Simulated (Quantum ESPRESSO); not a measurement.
# SrO: band edges, effective masses and transport, part 3 of 4

How do electrons and holes move in SrO? Find the band edges, their curvature and the transport coefficients against doping.

Quantum ESPRESSO 7.5; DFT PBE, scalar-relativistic, plane waves, PseudoDojo norm-conserving pseudopotentials, table sr-pbe-0.4.1-standard.

So far, gap on the ground-state mesh (eV): step 2 (a first look on a coarse mesh) 3.32; step 3 (ground state) 3.32.

The database entry behind the starting cell differs from later determinations by our own check (about 0.5 % short), so it need not match the best structure at ambient conditions.

## 4. Band mesh and path

Transport needs the bands over the whole zone. They are solved at fixed density on 22×22×22 points, with empty bands.

The input, nscf.in:

```
&CONTROL
  verbosity = 'high'
  calculation = 'nscf'
  prefix      = 'x'
  outdir      = './tmp'
  pseudo_dir  = './pseudo'
/
&SYSTEM
  nbnd = 16
  ibrav       = 0
  nat         = 2
  ntyp        = 2
  ecutwfc     = 84.0
  occupations = 'fixed'
/
&ELECTRONS
  diago_full_acc = .true.
  diago_thr_init = 1.0d-9
  conv_thr         = 1.0d-12
  mixing_beta      = 0.7
  electron_maxstep = 100
/
ATOMIC_SPECIES
 Sr     87.6200  Sr.upf
 O      15.9990  O.upf
CELL_PARAMETERS angstrom
     0.000000000    2.566300000    2.566300000
     2.566300000    0.000000000    2.566300000
     2.566300000    2.566300000    0.000000000
ATOMIC_POSITIONS crystal
 Sr     0.500000000   0.500000000   0.500000000
 O      0.000000000   0.000000000   0.000000000
K_POINTS automatic
 22 22 22 0 0 0
```

Run with:

```sh
> OMP_NUM_THREADS=1 mpirun -n 4 pw.x -nk 4 -in nscf.in > nscf.out
```

The program printed:

```text
[banner, memory and clock lines left out]
Program PWSCF v.7.5

     Atomic positions and unit cell read from directory:
     ./tmp/x.save/

     Message from routine setup:
     using ibrav=0 with symmetry is DISCOURAGED, use correct ibrav instead

     G-vector sticks info

     bravais-lattice index     =            0
     lattice parameter (alat)  =       6.8584  a.u.
     unit-cell volume          =     228.1124 (a.u.)^3
     number of atoms/cell      =            2
     number of atomic types    =            2
     number of electrons       =        16.00
     number of Kohn-Sham states=           16
     kinetic-energy cutoff     =      84.0000  Ry
     charge density cutoff     =     336.0000  Ry
     Exchange-correlation= PBE
                           (   1   4   3   4   0   0   0)

     celldm(1)=   6.858376  celldm(2)=   0.000000  celldm(3)=   0.000000
     celldm(4)=   0.000000  celldm(5)=   0.000000  celldm(6)=   0.000000

     crystal axes: (cart. coord. in units of alat)
               a(1) = (   0.000000   0.707107   0.707107 )
               a(2) = (   0.707107   0.000000   0.707107 )
               a(3) = (   0.707107   0.707107   0.000000 )

     reciprocal axes: (cart. coord. in units 2 pi/alat)
               b(1) = ( -0.707107  0.707107  0.707107 )
               b(2) = (  0.707107 -0.707107  0.707107 )
               b(3) = (  0.707107  0.707107 -0.707107 )

     PseudoPot. # 1 for Sr read from file:
     ./pseudo/Sr.upf
     Pseudo is Norm-conserving + core correction, Zval = 10.0
     Using radial grid of 1834 points,  6 beta functions with:
                l(1) =   0
                l(2) =   0
                l(3) =   1
                l(4) =   1
                l(5) =   2
                l(6) =   2

     PseudoPot. # 2 for O  read from file:
     ./pseudo/O.upf
     Pseudo is Norm-conserving + core correction, Zval =  6.0
     Using radial grid of  936 points,  5 beta functions with:
                l(1) =   0
                l(2) =   0
                l(3) =   1
                l(4) =   1
                l(5) =   2

     atomic species   valence    mass     pseudopotential
     Sr               10.00    87.62000     Sr( 1.00)
     O                 6.00    15.99900     O ( 1.00)

     48 Sym. Ops., with inversion, found

   Cartesian axes

     site n.     atom                  positions (alat units)
         1        Sr     tau(   1) = (   0.7071068   0.7071068   0.7071068  )
         2        O      tau(   2) = (   0.0000000   0.0000000   0.0000000  )

   Crystallographic axes

     site n.     atom                  positions (cryst. coord.)
         1        Sr     tau(   1) = (  0.5000000  0.5000000  0.5000000  )
         2        O      tau(   2) = (  0.0000000  0.0000000  0.0000000  )

     number of k points=   328
                       cart. coord. in units 2pi/alat
        k(    1) = (   0.0000000   0.0000000   0.0000000), wk =   0.0001878
        k(    2) = (   0.0321412   0.0321412  -0.0321412), wk =   0.0015026
        k(    3) = (   0.0642824   0.0642824  -0.0642824), wk =   0.0015026
        k(    4) = (   0.0964237   0.0964237  -0.0964237), wk =   0.0015026
        k(    5) = (   0.1285649   0.1285649  -0.1285649), wk =   0.0015026
        k(    6) = (   0.1607061   0.1607061  -0.1607061), wk =   0.0015026
        [...]

                       cryst. coord.
        k(    1) = (   0.0000000   0.0000000   0.0000000), wk =   0.0001878
        k(    2) = (   0.0000000   0.0000000   0.0454545), wk =   0.0015026
        k(    3) = (   0.0000000   0.0000000   0.0909091), wk =   0.0015026
        k(    4) = (  -0.0000000  -0.0000000   0.1363636), wk =   0.0015026
        k(    5) = (   0.0000000   0.0000000   0.1818182), wk =   0.0015026
        k(    6) = (  -0.0000000  -0.0000000   0.2272727), wk =   0.0015026
        [...]

     Dense  grid:    23589 G-vectors     FFT dimensions: (  45,  45,  45)

     Dynamical RAM for                 wfc:       0.72 MB

     Dynamical RAM for     wfc (w. buffer):       0.72 MB

     Dynamical RAM for           str. fact:       0.72 MB

     Dynamical RAM for           local pot:       0.00 MB

     Dynamical RAM for          nlocal pot:       1.40 MB

     Dynamical RAM for                qrad:       2.94 MB

     Dynamical RAM for          rho,v,vnew:       3.17 MB

     Dynamical RAM for           G-vectors:       1.53 MB

     Dynamical RAM for          h,s,v(r/c):       0.05 MB

     Dynamical RAM for          <psi|beta>:       0.01 MB

     Dynamical RAM for                 psi:       1.45 MB

     Dynamical RAM for                hpsi:       1.45 MB

     Dynamical RAM for      wfcinit/wfcrot:       1.45 MB

     The potential is recalculated from file :
     ./tmp/x.save/charge-density

     Starting wfcs are    9 randomized atomic wfcs +    7 random wfcs

     Band Structure Calculation
     Davidson diagonalization with overlap

     Computing kpt #:     1  of    82 on this pool

     Computing kpt #:     2  of    82 on this pool

     Computing kpt #:     3  of    82 on this pool

     Computing kpt #:     4  of    82 on this pool

     Computing kpt #:     5  of    82 on this pool

     Computing kpt #:     6  of    82 on this pool

     Computing kpt #:     7  of    82 on this pool

     Computing kpt #:     8  of    82 on this pool

     Computing kpt #:     9  of    82 on this pool

     Computing kpt #:    10  of    82 on this pool

     Computing kpt #:    11  of    82 on this pool

     Computing kpt #:    12  of    82 on this pool

     Computing kpt #:    13  of    82 on this pool

     Computing kpt #:    14  of    82 on this pool

     Computing kpt #:    15  of    82 on this pool

     Computing kpt #:    16  of    82 on this pool

[...]
Computing kpt #:    75  of    82 on this pool

     Computing kpt #:    76  of    82 on this pool

     Computing kpt #:    77  of    82 on this pool

     Computing kpt #:    78  of    82 on this pool

     Computing kpt #:    79  of    82 on this pool

     Computing kpt #:    80  of    82 on this pool

     Computing kpt #:    81  of    82 on this pool

     Computing kpt #:    82  of    82 on this pool

     ethr =  1.00E-09,  avg # of iterations = 29.2

     End of band structure calculation

          k = 0.0000 0.0000 0.0000 (  2975 PWs)   bands (ev):

   -24.2056  -6.9323  -5.8334  -5.8334  -5.8334   8.0943   8.0943   8.0943
    12.1529  14.3763  14.3763  14.3763  16.5605  16.5605  20.6063  31.3042

          k = 0.0321 0.0321-0.0321 (  2936 PWs)   bands (ev):

   -24.2028  -6.9948  -5.8352  -5.8352  -5.7780   8.0261   8.0668   8.0668
    12.2547  14.3472  14.4173  14.4173  16.6166  16.6166  20.7504  31.1051

          k = 0.0643 0.0643-0.0643 (  2957 PWs)   bands (ev):

   -24.1946  -7.1511  -5.8402  -5.8402  -5.6420   7.8403   7.9880   7.9880
    12.5400  14.2754  14.5387  14.5387  16.7803  16.7803  21.1610  30.5218

          k = 0.0964 0.0964-0.0964 (  2957 PWs)   bands (ev):

   -24.1816  -7.3523  -5.8480  -5.8480  -5.4731   7.5786   7.8682   7.8682
    12.9642  14.1974  14.7366  14.7366  17.0389  17.0389  21.7825  29.6705

     [... levels at further points cut ...]
          k =-0.7071 0.3214-0.0000 (  2992 PWs)   bands (ev):

   -24.0214  -7.6026  -6.5607  -6.4750  -5.2691   7.0027   7.6738   7.7029
    13.7614  14.5764  16.8011  19.3122  19.5073  20.9632  22.4520  23.0244

     highest occupied, lowest unoccupied level (ev):     8.0943   11.4139

     XML data file, pseudopotentials, collected wavefunctions
```

The job ended after 22 s (4 MPI ranks of Intel Xeon 6975P-C (Granite Rapids), shared host; peak memory 0.08 GiB; 87 s of CPU time).

Numbers from this step:

```
gap on the band mesh : 3.320 eV
```

## 5. Curvature at the band edges

Central differences along 13 directions give the curvature at each extremum. Two step lengths are used, which the caption names.

bands.in, as its differences from nscf.in of step 4:

```diff
@@ -2,3 +2,3 @@
   verbosity = 'high'
-  calculation = 'nscf'
+  calculation = 'bands'
   prefix      = 'x'
@@ -32,3 +32,12 @@
  O      0.000000000   0.000000000   0.000000000
-K_POINTS automatic
- 22 22 22 0 0 0
+K_POINTS crystal
+ 212
+   0.000000000 -0.500000000 -0.500000000 1
+   0.000000000 -0.483662427 -0.483662427 1
+   0.016337573 -0.500000000 -0.483662427 1
+   0.016337573 -0.483662427 -0.500000000 1
+   0.011552409 -0.488447591 -0.476895182 1
+  -0.011552409 -0.488447591 -0.500000000 1
+   0.011552409 -0.476895182 -0.488447591 1
+  -0.011552409 -0.500000000 -0.488447591 1
+      [... 204 more points cut here ...]
```

Run with:

```sh
> OMP_NUM_THREADS=1 mpirun -n 4 pw.x -nk 4 -in bands.in > bands.out
```

The program printed:

```text
[banner, memory and clock lines left out]
Program PWSCF v.7.5

     Atomic positions and unit cell read from directory:
     ./tmp/x.save/

     Message from routine setup:
     using ibrav=0 with symmetry is DISCOURAGED, use correct ibrav instead

     G-vector sticks info

     bravais-lattice index     =            0
     lattice parameter (alat)  =       6.8584  a.u.
     unit-cell volume          =     228.1124 (a.u.)^3
     number of atoms/cell      =            2
     number of atomic types    =            2
     number of electrons       =        16.00
     number of Kohn-Sham states=           16
     kinetic-energy cutoff     =      84.0000  Ry
     charge density cutoff     =     336.0000  Ry
     Exchange-correlation= PBE
                           (   1   4   3   4   0   0   0)

     celldm(1)=   6.858376  celldm(2)=   0.000000  celldm(3)=   0.000000
     celldm(4)=   0.000000  celldm(5)=   0.000000  celldm(6)=   0.000000

     crystal axes: (cart. coord. in units of alat)
               a(1) = (   0.000000   0.707107   0.707107 )
               a(2) = (   0.707107   0.000000   0.707107 )
               a(3) = (   0.707107   0.707107   0.000000 )

     reciprocal axes: (cart. coord. in units 2 pi/alat)
               b(1) = ( -0.707107  0.707107  0.707107 )
               b(2) = (  0.707107 -0.707107  0.707107 )
               b(3) = (  0.707107  0.707107 -0.707107 )

     PseudoPot. # 1 for Sr read from file:
     ./pseudo/Sr.upf
     Pseudo is Norm-conserving + core correction, Zval = 10.0
     Using radial grid of 1834 points,  6 beta functions with:
                l(1) =   0
                l(2) =   0
                l(3) =   1
                l(4) =   1
                l(5) =   2
                l(6) =   2

     PseudoPot. # 2 for O  read from file:
     ./pseudo/O.upf
     Pseudo is Norm-conserving + core correction, Zval =  6.0
     Using radial grid of  936 points,  5 beta functions with:
                l(1) =   0
                l(2) =   0
                l(3) =   1
                l(4) =   1
                l(5) =   2

     atomic species   valence    mass     pseudopotential
     Sr               10.00    87.62000     Sr( 1.00)
     O                 6.00    15.99900     O ( 1.00)

     48 Sym. Ops., with inversion, found

   Cartesian axes

     site n.     atom                  positions (alat units)
         1        Sr     tau(   1) = (   0.7071068   0.7071068   0.7071068  )
         2        O      tau(   2) = (   0.0000000   0.0000000   0.0000000  )

   Crystallographic axes

     site n.     atom                  positions (cryst. coord.)
         1        Sr     tau(   1) = (  0.5000000  0.5000000  0.5000000  )
         2        O      tau(   2) = (  0.0000000  0.0000000  0.0000000  )

     number of k points=   212
                       cart. coord. in units 2pi/alat
        k(    1) = (  -0.7071068   0.0000000   0.0000000), wk =   0.0094340
        k(    2) = (  -0.6840020  -0.0000000   0.0000000), wk =   0.0094340
        k(    3) = (  -0.7071068   0.0231048   0.0000000), wk =   0.0094340
        k(    4) = (  -0.7071068   0.0000000   0.0231048), wk =   0.0094340
        k(    5) = (  -0.6907692   0.0163376  -0.0000000), wk =   0.0094340
        k(    6) = (  -0.6907692  -0.0163376  -0.0000000), wk =   0.0094340
        [...]

                       cryst. coord.
        k(    1) = (   0.0000000  -0.5000000  -0.5000000), wk =   0.0094340
        k(    2) = (   0.0000000  -0.4836624  -0.4836624), wk =   0.0094340
        k(    3) = (   0.0163376  -0.5000000  -0.4836624), wk =   0.0094340
        k(    4) = (   0.0163376  -0.4836624  -0.5000000), wk =   0.0094340
        k(    5) = (   0.0115524  -0.4884476  -0.4768952), wk =   0.0094340
        k(    6) = (  -0.0115524  -0.4884476  -0.5000000), wk =   0.0094340
        [...]

     Dense  grid:    23589 G-vectors     FFT dimensions: (  45,  45,  45)

     Dynamical RAM for                 wfc:       0.72 MB

     Dynamical RAM for     wfc (w. buffer):       0.72 MB

     Dynamical RAM for           str. fact:       0.72 MB

     Dynamical RAM for           local pot:       0.00 MB

     Dynamical RAM for          nlocal pot:       1.40 MB

     Dynamical RAM for                qrad:       2.94 MB

     Dynamical RAM for          rho,v,vnew:       3.17 MB

     Dynamical RAM for           G-vectors:       1.53 MB

     Dynamical RAM for          h,s,v(r/c):       0.05 MB

     Dynamical RAM for          <psi|beta>:       0.01 MB

     Dynamical RAM for                 psi:       1.45 MB

     Dynamical RAM for                hpsi:       1.45 MB

     Dynamical RAM for      wfcinit/wfcrot:       1.45 MB

     The potential is recalculated from file :
     ./tmp/x.save/charge-density

     Starting wfcs are    9 randomized atomic wfcs +    7 random wfcs

     Band Structure Calculation
     Davidson diagonalization with overlap

     Computing kpt #:     1  of    53 on this pool

     Computing kpt #:     2  of    53 on this pool

     Computing kpt #:     3  of    53 on this pool

     Computing kpt #:     4  of    53 on this pool

     Computing kpt #:     5  of    53 on this pool

     Computing kpt #:     6  of    53 on this pool

     Computing kpt #:     7  of    53 on this pool

     Computing kpt #:     8  of    53 on this pool

     Computing kpt #:     9  of    53 on this pool

     Computing kpt #:    10  of    53 on this pool

     Computing kpt #:    11  of    53 on this pool

     Computing kpt #:    12  of    53 on this pool

     Computing kpt #:    13  of    53 on this pool

     Computing kpt #:    14  of    53 on this pool

     Computing kpt #:    15  of    53 on this pool

     Computing kpt #:    16  of    53 on this pool

[...]
Computing kpt #:    46  of    53 on this pool

     Computing kpt #:    47  of    53 on this pool

     Computing kpt #:    48  of    53 on this pool

     Computing kpt #:    49  of    53 on this pool

     Computing kpt #:    50  of    53 on this pool

     Computing kpt #:    51  of    53 on this pool

     Computing kpt #:    52  of    53 on this pool

     Computing kpt #:    53  of    53 on this pool

     ethr =  1.00E-09,  avg # of iterations = 38.3

     End of band structure calculation

          k =-0.7071 0.0000 0.0000 (  2954 PWs)   bands (ev):

   -24.0231  -6.9095  -6.8102  -6.2068  -6.2068   7.6978   8.0199   8.0199
    11.4139  15.9950  18.3717  18.4763  19.2961  19.2961  21.9217  24.5695

          k =-0.6840-0.0000 0.0000 (  2958 PWs)   bands (ev):

   -24.0236  -6.9788  -6.7361  -6.2058  -6.2058   7.6879   8.0192   8.0192
    11.4189  15.9847  18.3653  18.4754  19.2800  19.2800  21.9577  24.5827

          k =-0.7071 0.0231 0.0000 (  2958 PWs)   bands (ev):

   -24.0231  -6.9258  -6.8087  -6.2085  -6.1879   7.6972   8.0078   8.0160
    11.4291  16.0064  18.3810  18.3829  19.2963  19.3847  21.9075  24.5601

          k =-0.7071 0.0000 0.0231 (  2958 PWs)   bands (ev):

   -24.0231  -6.9258  -6.8087  -6.2085  -6.1879   7.6972   8.0078   8.0160
    11.4291  16.0064  18.3810  18.3829  19.2963  19.3847  21.9075  24.5601

     [... levels at further points cut ...]
          k =-0.6804-0.0267-0.0267 (  2969 PWs)   bands (ev):

   -24.0237  -7.0210  -6.7319  -6.2029  -6.1625   7.6831   7.9909   8.0047
    11.4611  16.0115  18.2602  18.3876  19.2514  19.5015  21.9309  24.5973

     XML data file, pseudopotentials, collected wavefunctions
```

Elapsed: 16 s, on 4 MPI ranks; peak memory 0.08 GiB; 62 s of CPU time.

This step gave:

```yaml
gap: 3.320 eV
least_direct_gap_at_the_extrema: 3.394 eV
```

Principal masses from central differences at 0.008 and 0.03 1/Å; none where several bands meet, where no mass tensor could be fitted or where the gap at the point is too small for a parabola; 0.04 and 0.08 1/Å away from Γ, extrapolated to zero step, since the plane-wave count jumps with k. Band extrema:

```
      band  point  k1   k2   k3  valleys in the zone  degeneracy  E - E_VBM (eV)  direct gap there (eV)  m1 (m_e)  m2 (m_e)  m3 (m_e)  DOS mass of one valley (m_e)  conductivity mass (m_e)  non-parabolicity (1/eV)
conduction      X   0  0.5  0.5                    3           1            3.32                  3.394     0.398     0.398      1.22                         0.578                    0.514                        -
conduction      Γ   0    0    0                    1           1           4.059                  4.059     0.341     0.341     0.341                         0.341                    0.341                        -
   valence      Γ   0    0    0                    1           3               0                  4.059         -         -         -                             -                        -                        -
   valence      X   0  0.5  0.5                    3           2         -0.0744                  3.394         -         -         -                             -                        -                        -
```

Cartesian directions of the cell. Directional masses, by row:

```
      band  point  branch from the edge  offset from the edge (eV)  m along 100 (m_e)  m along 010 (m_e)  m along 001 (m_e)  m along 110 (m_e)  m along 101 (m_e)  m along 011 (m_e)  m along 111 (m_e)
conduction      X                     1                          0               1.22              0.398              0.398              0.601              0.601              0.398              0.514
conduction      Γ                     1                          0              0.341              0.341              0.341              0.341              0.341              0.341              0.341
   valence      Γ                     1                          0               4.28               4.28               4.28               4.25               4.25               4.25               1.28
   valence      Γ                     2                          0               4.28               4.28               4.28              0.944              0.944              0.944               1.28
   valence      Γ                     3                          0              0.327              0.327              0.327              0.444              0.444              0.444              0.512
   valence      X                     1                          0               8.62               1.56               1.56               2.65               2.65               1.13                1.6
   valence      X                     2                          0               8.62              0.501              0.501              0.948              0.948              0.571              0.829
```

Band alignment, in eV, zero at the valence-band maximum:

```
              energy (eV)
conduction X         3.32
conduction Γ         4.06
   valence Γ         0.00
   valence Γ         0.00
   valence Γ         0.00
   valence X        -0.07
   valence X        -0.07
```

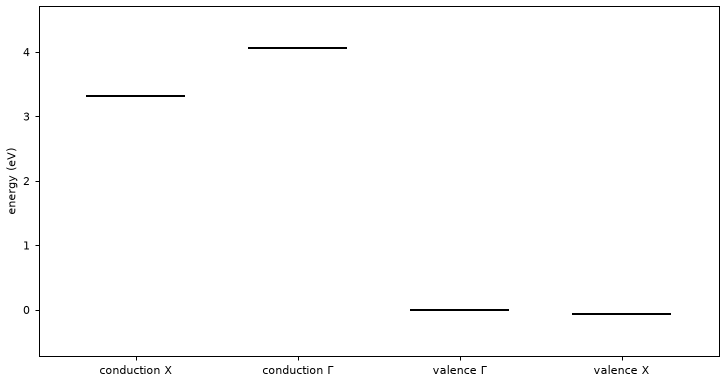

Band alignment.

The refined gap is 3.320 eV, within a few meV of the value on the ground-state mesh. The valence top is threefold here, which spin–orbit coupling would split.

(Continued in part 4 of 4.)

[Launcher and loader lines and one remark on files are left out of these logs.]

[Logs are printed without paths, hosts, clocks, repeated set-up lines and the standing remarks that a program may print on its own settings, such as how far it seeks lower states.]

[Hosts, paths, dates, database ids (printed as entryN), source tags and the programs' standing remarks are cut or masked in the printed files.]
